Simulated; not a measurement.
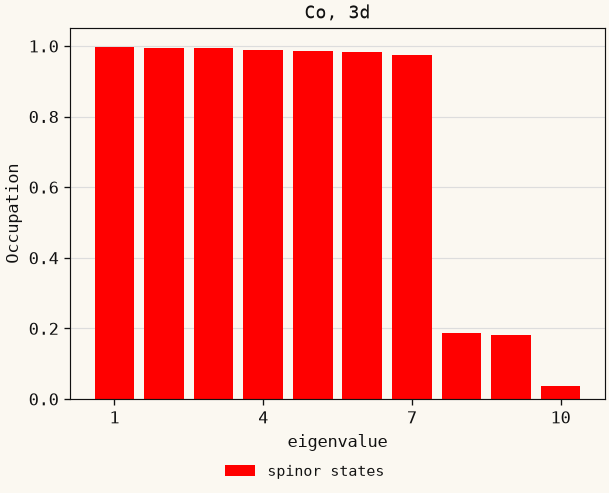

Eigenvalues of the local occupation matrix of the d shell (Löwdin-orthogonalised atomic projectors).

System: CoC₂S₂N₂, space group C2/m, 7 atoms in the cell, CoC2S2N2 type.

```xyz
7
Lattice="5.2980 -1.8625 0.0000 5.2980 1.8625 0.0000 -1.6853 0.0000 5.9312" Properties=species:S:1:pos:R:3 pbc="T T T"
Co    0.0000    0.0000    0.0000
C     7.7314    0.0000    1.2967
C     1.1792    0.0000    4.6345
S     6.1020    0.0000    1.5899
S     2.8086    0.0000    4.3413
N     8.8417    0.0000    1.0257
N     0.0689    0.0000    4.9055
```

Method: DFT PBEsol+U, spin-orbit coupling, plane waves, PAW, Ueff = 4 eV on Co d, 5×5×3 k mesh, 420 eV cutoff, Gaussian smearing of 0.05 eV.

How many states of the shell are filled, counting eigenvalues over 0.6?

Counting eigenvalues over 0.6 as filled, Co has 7 filled d states (d⁷); the eigenvalues sum to 7.3. The small eigenvalues come from mixing with neighbours' orbitals.

The run is magnetic, with a net spin moment of 3.0 μB a cell, so time reversal doesn't pair the spinor levels. Start of the run: spin-orbit coupling, direction held. Such runs often end in metastable states, so this need not be the lowest one. The atoms aren't at rest in this cell (largest force 3.6 eV/Å), so the relaxed material can differ. Moments were held by a constraint, so this isn't a free state.

Time and hardware: the run behind this (7 atoms in its input) needed 56 s of wall time on 4 threads of Arm Neoverse V1, with a peak memory of 1.2 GiB. Command: `dft run input.yaml --threads 4 --pin off --max-ram 6144MiB --backend cpu --events-out ev --progress --plain --runs-dir out`. The host was shared, so the time is rough. The program was a development build.
